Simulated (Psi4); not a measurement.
# C3HN (SMILES C#CC#N) at TPSS/def2-SVPD

Aim: the vertical singlet–triplet gap of C3HN at TPSS/def2-SVPD, from 2 runs. 

Program for the calculation: Psi4 1.11.

1 further run of the same task is left out (it didn't finish).

**Experimental background.**

From NIST CCCBDB, for the gas: dipole moment 3.72 D.

The results are compared with them further down.

**1. The system as given**

The species is C3HN (5 atoms), meant as a singlet with charge 0. SMILES: `C#CC#N`. The shape is that of a PBE0-D4/def2-TZVP optimisation.

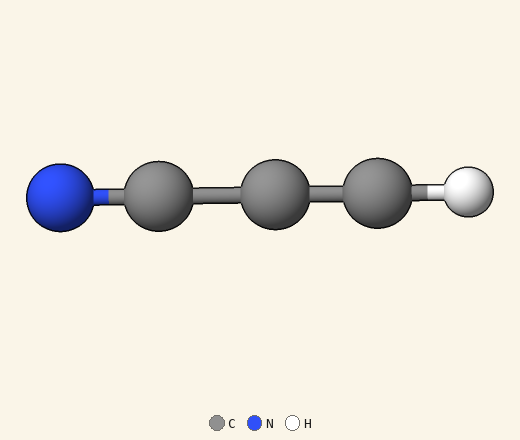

The structure, seen from a chosen angle (carbon grey, nitrogen blue, hydrogen white).

**2. A single-point energy at TPSS/def2-SVPD**

Contents of run.py:

```python
import psi4

psi4.set_memory(1600000000)
psi4.set_num_threads(1)
psi4.core.set_output_file('psi4.out', False)

m = psi4.geometry("""
C     -0.137800     1.253000     0.148800
C     -0.000300     0.068900     0.002100
C      0.157500    -1.280600    -0.165000
N      0.291100    -2.418400    -0.305600
H     -0.260600     2.303500     0.278300
symmetry c1
no_reorient
no_com
""")

psi4.set_options({
    'reference': 'rks',
    'puream': True,
    'e_convergence': 1e-09,
    'd_convergence': 1e-08,
    'scf_type': 'pk',
    'dft_radial_points': 99,
    'dft_spherical_points': 590,
})

e, wfn = psi4.energy('tpss/def2-SVPD', molecule=m, return_wfn=True)
psi4.oeprop(wfn, 'MULLIKEN_CHARGES', 'LOWDIN_CHARGES', 'QUADRUPOLE', title='TPSS')
print(f'total energy {e:.8f} hartree = {e * 27.211386:.5f} eV')
```

Started as:

```console
$ python run.py
```

psi4.out, cut to the lines that bear on the results:

```text
[...]
  Running in c1 symmetry.
[...]
  Nuclear repulsion =   77.250015080974151
[...]
  Multiplicity = 1
[...]
  Nalpha       = 13
  Nbeta        = 13
[...]
    Number of basis functions: 88
[...]
   @RKS iter   1:  -169.26303500904308   -3.60870e-01   7.12240e-03 DIIS/ADIIS
[...]
   @RKS iter  11:  -169.48446894840799   -3.83693e-12   3.58080e-09 DIIS
[...]
    Orbital Energies [Eh]
    ---------------------
    Doubly Occupied:
       1A    -14.140751     2A    -10.069409     3A    -10.063887
       4A    -10.061092     5A     -0.862236     6A     -0.751610
       7A     -0.632303     8A     -0.518333     9A     -0.372418
      10A     -0.372418    11A     -0.341820    12A     -0.288751
      13A     -0.288751
[...]
  @RKS Final Energy:  -169.48446894840799
   => Energetics <=
    Nuclear Repulsion Energy =             77.2500150809741513
    One-Electron Energy =                -379.8703137077661722
    Two-Electron Energy =                 156.5526590624686492
    DFT Exchange-Correlation Energy =     -23.4168293840846076
    Empirical Dispersion Energy =           0.0000000000000000
    VV10 Nonlocal Energy =                  0.0000000000000000
    Total Energy =                       -169.4844689484079936
[...]
 Multipole Moments:
 ------------------------------------------------------------------------------------
     Multipole            Electronic (a.u.)      Nuclear  (a.u.)        Total (a.u.)
 ------------------------------------------------------------------------------------
 L = 1.  Multiply by 2.5417464519 to convert [e a0] to [Debye]
 Dipole X            :         -3.7509772            3.5781964           -0.1727808
 Dipole Y            :         28.6458155          -27.1695374            1.4762781
 Dipole Z            :          3.8588982           -3.6764622            0.1824360
 Magnitude           :                                                    1.4975090
 L = 2.  Multiply by 1.3450342976 to convert [e a0^2] to [Debye ang]
 Quadrupole XX       :        -20.0462493            3.2991565          -16.7470928
 Quadrupole XY       :         28.0435524          -27.7633764            0.2801761
[...]
  Mulliken Charges: (a.u.)
   Center  Symbol    Alpha    Beta     Spin     Total
       1     C     3.93097  3.93097  0.00000 -1.86194
       2     C     2.04924  2.04924  0.00000  1.90153
       3     C     3.02884  3.02884  0.00000 -0.05769
       4     N     3.51434  3.51434  0.00000 -0.02867
       5     H     0.47662  0.47662  0.00000  0.04677
   Total alpha = 13.00000, Total beta = 13.00000, Total charge =  0.00000
  Lowdin Charges: (a.u.)
   Center  Symbol    Alpha    Beta     Spin     Total
       1     C     2.89291  2.89291  0.00000  0.21417
[...]
```

Standard output:

```text
total energy -169.48446895 hartree = -4611.90731 eV
```

It took 19 s on 1 thread of Intel Xeon 6975P-C (Granite Rapids), shared host; peak memory 0.86 GiB.

**3. The triplet at the same level**

Contents of job.inp:

```
memory 1600 mb

molecule molecule1 {
  0 3
  C     -0.137800     1.253000     0.148800
  C     -0.000300     0.068900     0.002100
  C      0.157500    -1.280600    -0.165000
  N      0.291100    -2.418400    -0.305600
  H     -0.260600     2.303500     0.278300
  symmetry c1
  no_reorient
  no_com
}

set basis def2-SVPD
set reference uks
set puream true
set e_convergence 1e-09
set d_convergence 1e-08
set scf_type pk
set dft_radial_points 99
set dft_spherical_points 590
set maxiter 100

energy('tpss')
print_variables()
```

Started as:

```console
$ psi4 -i job.inp -o job.out -n 1
```

job.out, cut to the lines that bear on the results:

```text
[...]
  Running in c1 symmetry.
[...]
  Nuclear repulsion =   77.250015080974151
[...]
  Multiplicity = 3
[...]
  Nalpha       = 14
  Nbeta        = 12
[...]
    Number of basis functions: 88
[...]
   @UKS iter   1:  -169.11218713738603   -2.10022e-01   6.60821e-03 DIIS/ADIIS
[...]
   @UKS iter  15:  -169.32169406453988   -1.90425e-12   7.18089e-09 DIIS
[...]
   @S^2 Observed:                2.007350852E+00
[...]
    Orbital Energies [Eh]
    ---------------------
    Alpha Occupied:
       1A    -14.143464     2A    -10.079748     3A    -10.071004
       4A    -10.066916     5A     -0.879769     6A     -0.781170
       7A     -0.635809     8A     -0.523895     9A     -0.403528
      10A     -0.379846    11A     -0.349210    12A     -0.333256
      13A     -0.304240    14A     -0.128182
    Alpha Virtual:
      15A     -0.096887    16A      0.009444    17A      0.027533
      18A      0.062271    19A      0.077725    20A      0.081478
      21A      0.129899    22A      0.170979    23A      0.179931
      24A      0.180101    25A      0.183297    26A      0.203744
[...]
  @UKS Final Energy:  -169.32169406453988
   => Energetics <=
    Nuclear Repulsion Energy =             77.2500150809741513
    One-Electron Energy =                -379.5679558332741408
    Two-Electron Energy =                 156.4469492106026109
    DFT Exchange-Correlation Energy =     -23.4507025228425157
    Empirical Dispersion Energy =           0.0000000000000000
    VV10 Nonlocal Energy =                  0.0000000000000000
    Total Energy =                       -169.3216940645398836
[...]
 Multipole Moments:
 ------------------------------------------------------------------------------------
     Multipole            Electronic (a.u.)      Nuclear  (a.u.)        Total (a.u.)
 ------------------------------------------------------------------------------------
 L = 1.  Multiply by 2.5417464519 to convert [e a0] to [Debye]
 Dipole X            :         -3.7477374            3.5781964           -0.1695410
 Dipole Y            :         28.6176128          -27.1695374            1.4480754
 Dipole Z            :          3.8553932           -3.6764622            0.1789310
 Magnitude           :                                                    1.4689053
[...]
```

Wall time 44 s (1 thread of Intel Xeon 6975P-C (Granite Rapids), shared host); peak memory 0.87 GiB.

**4. Summary of results**

At TPSS/def2-SVPD:

| quantity | value |
| --- | --- |
| singlet: total energy | -169.48447 Eh |
| singlet: dipole moment | 3.81 D |
| singlet: HOMO energy | -7.86 eV |
| singlet: LUMO energy | -2.41 eV |
| singlet: HOMO–LUMO gap | 5.45 eV |
| triplet: total energy | -169.32169 Eh |
| triplet: dipole moment | 3.73 D |
| triplet: HOMO energy (highest over α and β) | -3.49 eV |
| triplet: ⟨S²⟩ | 2.007 |
| vertical energy of the triplet above the singlet | 4.429 eV |

**Reading.** At this shape the triplet lies 4.43 eV (102 kcal/mol) above the singlet. Mulliken charges (singlet) run from -1.86 on C1 to +1.90 on C2; in a basis this large or diffuse they mean little. At TPSS/def2-SVPD: Experiment gives 3.72 D for the dipole moment (NIST CCCBDB), so the computed value is 0.09 D (2.3 %) too high.
